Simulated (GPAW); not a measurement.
**Local fields in the dielectric function of InF3 (R-3c)**

Wanted: the dielectric function of InF3 (R-3c), with cost.

Method: LDA and many-body steps on it, plane waves, in GPAW 26.7.0.

### 1. The structure

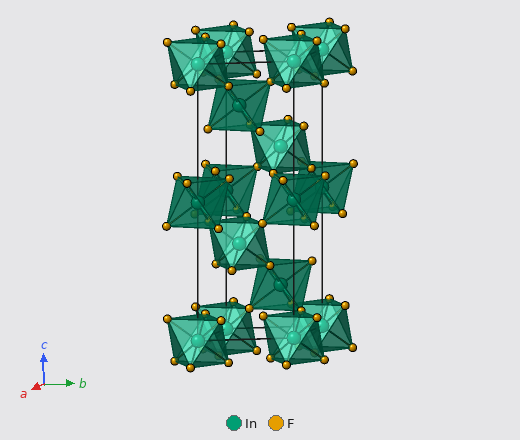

The cell as given, slightly off an axis (indium teal, fluorine orange). This picture shows the conventional cell, with its axes. Some periodic images of atoms are drawn too.

As a file:

```cif
data_structure
_symmetry_space_group_name_H-M 'P 1'
_symmetry_Int_Tables_number 1
_cell_length_a 5.7543
_cell_length_b 5.7543
_cell_length_c 5.7543
_cell_angle_alpha 53.771
_cell_angle_beta 53.771
_cell_angle_gamma 53.771
_cell_volume 115.11
loop_
_atom_site_label
_atom_site_type_symbol
_atom_site_fract_x
_atom_site_fract_y
_atom_site_fract_z
_atom_site_occupancy
In1 In 0.50000 0.50000 0.50000 1
In2 In 0.00000 0.00000 0.00000 1
F3 F 0.39571 0.75000 0.10429 1
F4 F 0.75000 0.10429 0.39571 1
F5 F 0.89571 0.60429 0.25000 1
F6 F 0.25000 0.89571 0.60429 1
F7 F 0.60429 0.25000 0.89571 1
F8 F 0.10429 0.39571 0.75000 1
```

The cell and positions are those that the Materials Project relaxed with its own functionals (PBE, PBE+U or r2SCAN), kept fixed.

### 2. Empty states on the mesh, 6×6×6 mesh, 153 bands

This step: GPAW 26.7.0; DFT, LDA, plane waves, PAW.

The sums over transitions need many empty states on a uniform mesh; this step solves for them.

File run.py:

```python
import json
import numpy as np
from gpaw.mpi import world
from gpaw import GPAW

calc = GPAW('gs.gpw').fixed_density(kpts={'size': (6, 6, 6), 'gamma': True},
    nbands=178,
    convergence={'bands': 153},
    txt='nscf.txt')
calc.write('full.gpw', mode='all')
res = {}
kpts = calc.get_ibz_k_points()
res['kpts'] = kpts
res['eigenvalues'] = [calc.get_eigenvalues(kpt=k) for k in range(len(kpts))]
res['n_electrons'] = calc.get_number_of_electrons()

if world.rank == 0:
    with open('result.json', 'w') as f:
        json.dump(res, f, default=lambda x: x.tolist())
```

Run with:

```
mpirun -n 4 gpaw python run.py
```

Numbers of over 12 decimals in the logs are rounded to 6 here.

The program printed:

```text
Diagonalizing LCAO Hamiltonian
Converting LCAO to pw mode
convergence criteria:
- Maximum integral of absolute [eigenst]ate change: 4e-08 eV^2 / valence electron
maximum number of iterations: 100

SCF iterations
|iter     |     time |      energy | eigst |  dens |
|iter:   1|  |             | +3.89 |       |
|iter:   2|  |             | +2.65 |       |
|iter:   3|  |             | +1.60 |       |
[...]
|iter:  14|  |             | -6.60 |       |
|iter:  15|  |             | -7.02 |       |
|iter:  16|  |             | -7.48c|       |
SCF steps: 16
  __  _  _
 | _ |_)|_||  |
 |__||  | ||/\| - 26.7.0

Input parameters:
  mode=PW(ecut=600.0),
  convergence={'bands': 153},
  gpts=array([35, 35, 35]),
  kpts=MonkhorstPack(size=(6, 6, 6), gamma=True),
  maxiter=100,
  nbands=178,
  occupations=Occupations(name='fermi-dirac', width=0.001, fixmagmom=False),
  parallel={},
  xc=XC(name='LDA')
# Writing to full.gpw (mode='all')
  [... matrices ...]

timing:  # [seconds]
  Total: 0.224  # ━━━━━━━━━━━━━━━━━━━━━━━━━━━━━━━━━━━━━━━━━━━━━━━━━━━━━━━━━━━
```

The job ended after 3.8 min (4 MPI ranks of Intel Xeon Platinum 8488C (Sapphire Rapids), shared host; peak memory 1.6 GiB; 15 min of CPU time).

This step gave:

```
gap                                                           : 4.001 eV
k of the valence top                                          : 0.5, 0.5, 0
k of the conduction bottom                                    : 0, 0, 0
least direct gap                                              : 4.036 eV
k points computed                                             : 40
lowest point of the top converged band, above the valence top : 58.6517 eV
```

On this mesh the gap is 4.001 eV.

### 3. RPA response

The response function is computed on a frequency grid, with local fields up to the given cutoff.

This step: linear response, RPA, on LDA, plane waves, PAW.

File run.py:

```python
import json
import numpy as np
from gpaw.mpi import world
from gpaw.response.df import DielectricFunction

df = DielectricFunction('full.gpw',
    ecut=50,
    nbands=153,
    eta=0.2,
    frequencies={'type': 'nonlinear', 'domega0': 0.05, 'omega2': 10.0},
    intraband=False,
    txt='df.txt')
res = {'optical': {}, 'eels': []}
for d in 'xz':
    y0, y = df.get_dielectric_function(direction=d, xc='RPA', filename=None)
    res['optical'][d] = [y0.real, y0.imag, y.real, y.imag]
res['w'] = df.get_frequencies()
for q_c in [[0.1666666667, 0, 0], [0.5, 0, 0], [0.8333333333, 0, 0], [1.1666666667, 0, 0]]:
    res['eels'].append(df.get_eels_spectrum(q_c=q_c, xc='RPA', filename=None))

if world.rank == 0:
    with open('result.json', 'w') as f:
        json.dump(res, f, default=lambda x: x.tolist())
```

Run with:

```
mpirun -n 4 gpaw python run.py
```

The program printed:

```text
Using integrator: PointIntegrator
NonLinearFrequencyDescriptor(from 0.000 to 81.024 eV, 373 points)
Nonperiodic BCs:  [False False False]
Using integrator: PointIntegrator
NonLinearFrequencyDescriptor(from 0.000 to 81.024 eV, 373 points)
Nonperiodic BCs:  [False False False]

Calculating chi0 body with:
    Ground state adapter containing:
    Number of spins: 1
    Number of kpoints: 216
    Number of irreducible kpoints: 40
    Number of completely occupied states: 34
    Number of partially occupied states: 34
    Occupied states memory: 22.243500 M / cpu

    Linear response parametrization:
    q_c: [0.0, 0.0, 0.0]
    Number of frequency points: 373
    Planewave cutoff: 50.0
    Number of bands: 153
    Number of planewaves: 89
    Broadening (eta): 0.2
    comm.size: 4
    kncomm.size: 4
    blockcomm.size: 1

    Memory estimate of potentially large arrays:
        chi0_wGG: 45.082596 M / cpu
Integrating chi0 body.

Symmetries of q_c:
    Direct symmetries (Uq -> q): 6
    Indirect symmetries (TUq -> q): 0
In total 6 allowed symmetries.

  [... matrices ...]
40 groups of equivalent kpoints. 81.481481% reduction.

Integral kind: spectral function

Calculating chi0 optical extensions with:
    Ground state adapter containing:
    Number of spins: 1
    Number of kpoints: 216
    Number of irreducible kpoints: 40
    Number of completely occupied states: 34
    Number of partially occupied states: 34
    Occupied states memory: 22.243500 M / cpu

    Linear response parametrization:
    Number of frequency points: 373
    Planewave cutoff: 50.0
    Number of bands: 153
    Number of planewaves: 89
    Broadening (eta): 0.2
Integrating chi0 head and wings.

Symmetries of q_c:
    Direct symmetries (Uq -> q): 6
    Indirect symmetries (TUq -> q): 0
In total 6 allowed symmetries.

  [... matrices ...]
40 groups of equivalent kpoints. 81.481481% reduction.

Integral kind: spectral function wings

Calculating chi0 body with:
    Ground state adapter containing:
    Number of spins: 1
    Number of kpoints: 216
    Number of irreducible kpoints: 40
    Number of completely occupied states: 34
    Number of partially occupied states: 34
    Occupied states memory: 22.243500 M / cpu

    Linear response parametrization:
    q_c: [0.1666666667, 0.0, 0.0]
    Number of frequency points: 373
    Planewave cutoff: 50.0
    Number of bands: 153
    Number of planewaves: 96
    Broadening (eta): 0.2
    comm.size: 4
    kncomm.size: 4
    blockcomm.size: 1

    Memory estimate of potentially large arrays:
        chi0_wGG: 52.453125 M / cpu
Integrating chi0 body.

Symmetries of q_c:
    Direct symmetries (Uq -> q): 1
    Indirect symmetries (TUq -> q): 0
In total 1 allowed symmetries.

  [... matrices ...]
216 groups of equivalent kpoints. 0.0% reduction.

Integral kind: spectral function

[... 3 further calls ...]
```

It took 8.7 min on 4 MPI ranks; peak memory 2.1 GiB.

This step gave:

- ε at zero frequency: 2.371
- the same without local fields: 2.466

The static value is 2.37.

The ε₂ has structure finer than the step of the table below, so its rows give means over 2.5 eV, whole bins alone (the curve runs from 0 to 39.8 eV). Peaks (eV: height): xx, no local fields 7.80: 1.48, 11.00: 2.06, 17.20: 1.55; xx, local fields 7.80: 1.39, 11.00: 1.91, 17.40: 1.32; zz, no local fields 7.40: 1.57, 10.80: 1.96, 17.20: 1.65; zz, local fields 7.40: 1.52, 10.60: 1.95, 17.40: 1.39.

RPA, broadening 0.2 eV. ε₂ against photon energy; means over each step:

| photon energy (eV) | xx, no local fields | xx, local fields | zz, no local fields | zz, local fields |
| --- | --- | --- | --- | --- |
| 2.5 | 0.0282 | 0.0255 | 0.0273 | 0.0270 |
| 5.0 | 0.609 | 0.539 | 0.555 | 0.559 |
| 7.5 | 1.27 | 1.17 | 1.39 | 1.34 |
| 10.0 | 1.37 | 1.28 | 1.58 | 1.60 |
| 12.5 | 1.28 | 1.21 | 1.24 | 1.21 |
| 15.0 | 1.23 | 1.08 | 1.13 | 0.957 |
| 17.5 | 1.40 | 1.20 | 1.45 | 1.22 |
| 20.0 | 1.04 | 0.890 | 0.974 | 0.840 |
| 22.5 | 0.906 | 0.806 | 0.832 | 0.727 |
| 25.0 | 0.576 | 0.553 | 0.616 | 0.564 |
| 27.5 | 0.412 | 0.382 | 0.431 | 0.401 |
| 30.0 | 0.344 | 0.316 | 0.348 | 0.311 |
| 32.5 | 0.374 | 0.317 | 0.399 | 0.343 |
| 35.0 | 0.387 | 0.319 | 0.337 | 0.286 |
| 37.5 | 0.412 | 0.307 | 0.394 | 0.283 |

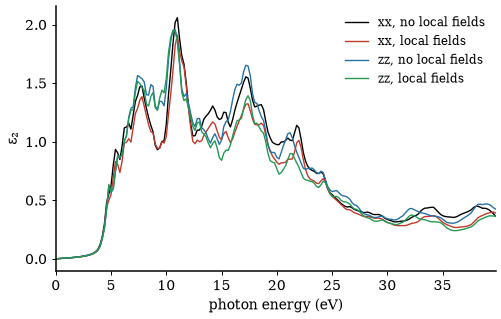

ε₂, plotted against photon energy.

The loss function has structure finer than the step of the table below, so its rows give means over 2.5 eV, whole bins alone (the curve runs from 0 to 39.8 eV). Peaks (eV: height): xx 12.00: 0.450, 19.20: 0.648, 22.60: 0.814, 24.60: 0.829; zz 11.40: 0.440, 19.20: 0.706, 22.20: 0.733, 24.60: 0.749.

Optical limit, local fields. Table of loss function by energy loss; means over each step:

| energy loss (eV) | xx | zz |
| --- | --- | --- |
| 2.5 | 0.00404 | 0.00401 |
| 5.0 | 0.0653 | 0.0611 |
| 7.5 | 0.180 | 0.175 |
| 10.0 | 0.209 | 0.261 |
| 12.5 | 0.371 | 0.424 |
| 15.0 | 0.368 | 0.371 |
| 17.5 | 0.457 | 0.479 |
| 20.0 | 0.600 | 0.622 |
| 22.5 | 0.700 | 0.685 |
| 25.0 | 0.745 | 0.687 |
| 27.5 | 0.551 | 0.586 |
| 30.0 | 0.420 | 0.404 |
| 32.5 | 0.347 | 0.397 |
| 35.0 | 0.381 | 0.358 |
| 37.5 | 0.317 | 0.293 |

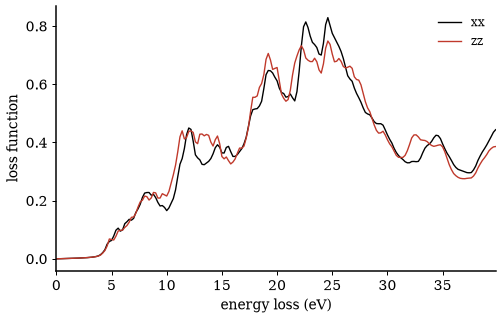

Loss function, plotted against energy loss.

The -Im 1/eps(q) has structure finer than the step of the table below, so its rows give means over 2.5 eV, whole bins alone (the curve runs from 0 to 39.8 eV). Peaks (eV: height): q = 0.243 1/A 12.00: 0.422, 19.00: 0.595, 24.60: 0.726, 34.60: 0.419; q = 0.729 1/A 24.60: 0.623; q = 1.215 1/A 17.80: 0.406, 24.60: 0.448, 39.20: 0.546; q = 1.701 1/A 18.80: 0.328, 26.80: 0.306.

RPA, local fields; q along the first reciprocal vector. Table of -Im 1/eps(q) by energy loss; means over each step:

| energy loss (eV) | q = 0.243 1/A | q = 0.729 1/A | q = 1.215 1/A | q = 1.701 1/A |
| --- | --- | --- | --- | --- |
| 2.5 | 0.00369 | 0.00246 | 0.00149 | 8.4e-4 |
| 5.0 | 0.0593 | 0.0329 | 0.0150 | 0.00584 |
| 7.5 | 0.169 | 0.111 | 0.0635 | 0.0293 |
| 10.0 | 0.213 | 0.169 | 0.0924 | 0.0533 |
| 12.5 | 0.360 | 0.301 | 0.205 | 0.110 |
| 15.0 | 0.360 | 0.340 | 0.281 | 0.178 |
| 17.5 | 0.450 | 0.434 | 0.364 | 0.273 |
| 20.0 | 0.544 | 0.462 | 0.372 | 0.285 |
| 22.5 | 0.626 | 0.517 | 0.378 | 0.264 |
| 25.0 | 0.652 | 0.559 | 0.424 | 0.292 |
| 27.5 | 0.489 | 0.464 | 0.371 | 0.275 |
| 30.0 | 0.379 | 0.385 | 0.342 | 0.264 |
| 32.5 | 0.332 | 0.345 | 0.336 | 0.289 |
| 35.0 | 0.386 | 0.376 | 0.360 | 0.313 |
| 37.5 | 0.328 | 0.353 | 0.381 | 0.358 |

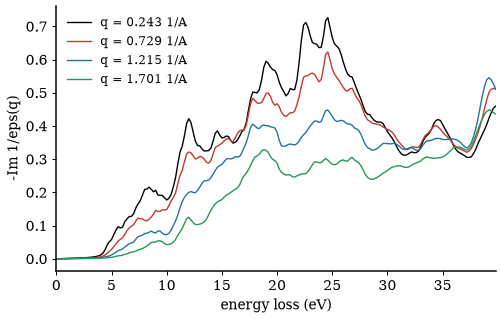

-Im 1/eps(q) against energy loss.

### 4. ALDA response

This step: linear response, ALDA, on LDA, plane waves, PAW.

run.py, as its differences from that of step 3:

```diff
@@ -14,7 +14,7 @@
 for d in 'xz':
-    y0, y = df.get_dielectric_function(direction=d, xc='RPA', filename=None)
+    y0, y = df.get_dielectric_function(direction=d, xc='ALDA', filename=None)
     res['optical'][d] = [y0.real, y0.imag, y.real, y.imag]
 res['w'] = df.get_frequencies()
-for q_c in [[0.1666666667, 0, 0], [0.5, 0, 0], [0.8333333333, 0, 0], [1.1666666667, 0, 0]]:
-    res['eels'].append(df.get_eels_spectrum(q_c=q_c, xc='RPA', filename=None))
+for q_c in [[0.8333333333, 0, 0]]:
+    res['eels'].append(df.get_eels_spectrum(q_c=q_c, xc='ALDA', filename=None))
```

Run with:

```
mpirun -n 4 gpaw python run.py
```

The program printed:

```text
Using integrator: PointIntegrator
NonLinearFrequencyDescriptor(from 0.000 to 81.024 eV, 373 points)
Nonperiodic BCs:  [False False False]
Using integrator: PointIntegrator
NonLinearFrequencyDescriptor(from 0.000 to 81.024 eV, 373 points)
Nonperiodic BCs:  [False False False]

Calculating chi0 body with:
    Ground state adapter containing:
    Number of spins: 1
    Number of kpoints: 216
    Number of irreducible kpoints: 40
    Number of completely occupied states: 34
    Number of partially occupied states: 34
    Occupied states memory: 22.243500 M / cpu

    Linear response parametrization:
    q_c: [0.0, 0.0, 0.0]
    Number of frequency points: 373
    Planewave cutoff: 50.0
    Number of bands: 153
    Number of planewaves: 89
    Broadening (eta): 0.2
    comm.size: 4
    kncomm.size: 4
    blockcomm.size: 1

    Memory estimate of potentially large arrays:
        chi0_wGG: 45.082596 M / cpu
Integrating chi0 body.

Symmetries of q_c:
    Direct symmetries (Uq -> q): 6
    Indirect symmetries (TUq -> q): 0
In total 6 allowed symmetries.

  [... matrices ...]
40 groups of equivalent kpoints. 81.481481% reduction.

Integral kind: spectral function

Calculating chi0 optical extensions with:
    Ground state adapter containing:
    Number of spins: 1
    Number of kpoints: 216
    Number of irreducible kpoints: 40
    Number of completely occupied states: 34
    Number of partially occupied states: 34
    Occupied states memory: 22.243500 M / cpu

    Linear response parametrization:
    Number of frequency points: 373
    Planewave cutoff: 50.0
    Number of bands: 153
    Number of planewaves: 89
    Broadening (eta): 0.2
Integrating chi0 head and wings.

Symmetries of q_c:
    Direct symmetries (Uq -> q): 6
    Indirect symmetries (TUq -> q): 0
[...]
In total: 1.000000 of the surface norm square could be covered on average

    RSHE of atom 2
      (l,m)   max weight  avg weight  included
[...]
[... further lines of this kind ...]
      In total: 1.000000 of the surface norm square is covered on average
      In total: 1.000000 of the surface norm square could be covered on average

[...]
(4,-2)  0.00000005  0.00000001  yes
      (4,-1)  0.00000000  0.00000000  yes
[...]
[... further lines of this kind ...]
[...]
Calculating ALDA kernel
Calculating f(G)
    Calculating PAW corrections

[...]
[... matrices ...]

Calculating chi0 body with:
    Ground state adapter containing:
    Number of spins: 1
    Number of kpoints: 216
    Number of irreducible kpoints: 40
    Number of completely occupied states: 34
    Number of partially occupied states: 34
    Occupied states memory: 22.243500 M / cpu

    Linear response parametrization:
    q_c: [0.8333333333, 0.0, 0.0]
    Number of frequency points: 373
    Planewave cutoff: 50.0
    Number of bands: 153
    Number of planewaves: 96
    Broadening (eta): 0.2
    comm.size: 4
    kncomm.size: 4
    blockcomm.size: 1

    Memory estimate of potentially large arrays:
        chi0_wGG: 52.453125 M / cpu
Integrating chi0 body.

Symmetries of q_c:
    Direct symmetries (Uq -> q): 1
    Indirect symmetries (TUq -> q): 0
In total 1 allowed symmetries.

  [... matrices ...]
216 groups of equivalent kpoints. 0.0% reduction.

Integral kind: spectral function

Calculating ALDA kernel
Calculating f(G)
    Calculating PAW corrections

[...]
RSHE of atom 6
      (l,m)   max weight  avg weight  included
      In total: 1.000000 of the surface norm square is covered on average
      In total: 1.000000 of the surface norm square could be covered on average

    RSHE of atom 7
      (l,m)   max weight  avg weight  included
      In total: 1.000000 of the surface norm square is covered on average
      In total: 1.000000 of the surface norm square could be covered on average
```

The job ended after 3.2 min (4 MPI ranks; peak memory 2.1 GiB).

Numbers from this step:

```yaml
eps_at_zero_frequency: 2.413
the_same_without_local_fields: 2.466
```

The static value is 2.41.

### 5. RPA response, local-field cutoff (6×6×6 mesh, 153 bands, screening to 5 eV, broadening 0.2 eV)

This step: linear response, RPA, on LDA, plane waves, PAW.

run.py, as its differences from that of step 4:

```diff
@@ -6,3 +6,3 @@
 df = DielectricFunction('full.gpw',
-    ecut=50,
+    ecut=5,
     nbands=153,
@@ -14,3 +14,3 @@
 for d in 'xz':
-    y0, y = df.get_dielectric_function(direction=d, xc='ALDA', filename=None)
+    y0, y = df.get_dielectric_function(direction=d, xc='RPA', filename=None)
     res['optical'][d] = [y0.real, y0.imag, y.real, y.imag]
@@ -18,3 +18,3 @@
 for q_c in [[0.8333333333, 0, 0]]:
-    res['eels'].append(df.get_eels_spectrum(q_c=q_c, xc='ALDA', filename=None))
+    res['eels'].append(df.get_eels_spectrum(q_c=q_c, xc='RPA', filename=None))
```

Run with:

```
mpirun -n 4 gpaw python run.py
```

The program printed:

```text
Using integrator: PointIntegrator
NonLinearFrequencyDescriptor(from 0.000 to 81.024 eV, 373 points)
Nonperiodic BCs:  [False False False]
Using integrator: PointIntegrator
NonLinearFrequencyDescriptor(from 0.000 to 81.024 eV, 373 points)
Nonperiodic BCs:  [False False False]

Calculating chi0 body with:
    Ground state adapter containing:
    Number of spins: 1
    Number of kpoints: 216
    Number of irreducible kpoints: 40
    Number of completely occupied states: 34
    Number of partially occupied states: 34
    Occupied states memory: 22.243500 M / cpu

    Linear response parametrization:
    q_c: [0.0, 0.0, 0.0]
    Number of frequency points: 373
    Planewave cutoff: 5.0
    Number of bands: 153
    Number of planewaves: 1
    Broadening (eta): 0.2
    comm.size: 4
    kncomm.size: 4
    blockcomm.size: 1

    Memory estimate of potentially large arrays:
        chi0_wGG: 0.00569153 M / cpu
Integrating chi0 body.

Symmetries of q_c:
    Direct symmetries (Uq -> q): 6
    Indirect symmetries (TUq -> q): 0
In total 6 allowed symmetries.

  [... matrices ...]
40 groups of equivalent kpoints. 81.481481% reduction.

Integral kind: spectral function

Calculating chi0 optical extensions with:
    Ground state adapter containing:
    Number of spins: 1
    Number of kpoints: 216
    Number of irreducible kpoints: 40
    Number of completely occupied states: 34
    Number of partially occupied states: 34
    Occupied states memory: 22.243500 M / cpu

    Linear response parametrization:
    Number of frequency points: 373
    Planewave cutoff: 5.0
    Number of bands: 153
    Number of planewaves: 1
    Broadening (eta): 0.2
Integrating chi0 head and wings.

Symmetries of q_c:
    Direct symmetries (Uq -> q): 6
    Indirect symmetries (TUq -> q): 0
In total 6 allowed symmetries.

  [... matrices ...]
40 groups of equivalent kpoints. 81.481481% reduction.

Integral kind: spectral function wings

Calculating chi0 body with:
    Ground state adapter containing:
    Number of spins: 1
    Number of kpoints: 216
    Number of irreducible kpoints: 40
    Number of completely occupied states: 34
    Number of partially occupied states: 34
    Occupied states memory: 22.243500 M / cpu

    Linear response parametrization:
    q_c: [0.8333333333, 0.0, 0.0]
    Number of frequency points: 373
    Planewave cutoff: 5.0
    Number of bands: 153
    Number of planewaves: 1
    Broadening (eta): 0.2
    comm.size: 4
    kncomm.size: 4
    blockcomm.size: 1

    Memory estimate of potentially large arrays:
        chi0_wGG: 0.00569153 M / cpu
Integrating chi0 body.

Symmetries of q_c:
    Direct symmetries (Uq -> q): 1
    Indirect symmetries (TUq -> q): 0
In total 1 allowed symmetries.

  [... matrices ...]
216 groups of equivalent kpoints. 0.0% reduction.

Integral kind: spectral function
```

It took 3.1 min on 4 MPI ranks; peak memory 1.9 GiB.

Numbers from this step:

```
ε at zero frequency           : 2.466
the same without local fields : 2.466
```

The static value is 2.47.

(Continued in part 2 of 2.)

[Paths, hosts, dates, memory and timing lines, banners, echoed tables and standing remarks are left out of the program output.]

[Logs are printed without paths, hosts, clocks, repeated set-up lines and the standing remarks that a program may print on its own settings, such as how far it seeks lower states.]

[Runs of the session that timed out or met a known fault of the program may be left out.]

[Hosts, paths, dates, database ids (printed as entryN), source tags and the programs' standing remarks are cut or masked in the printed files.]
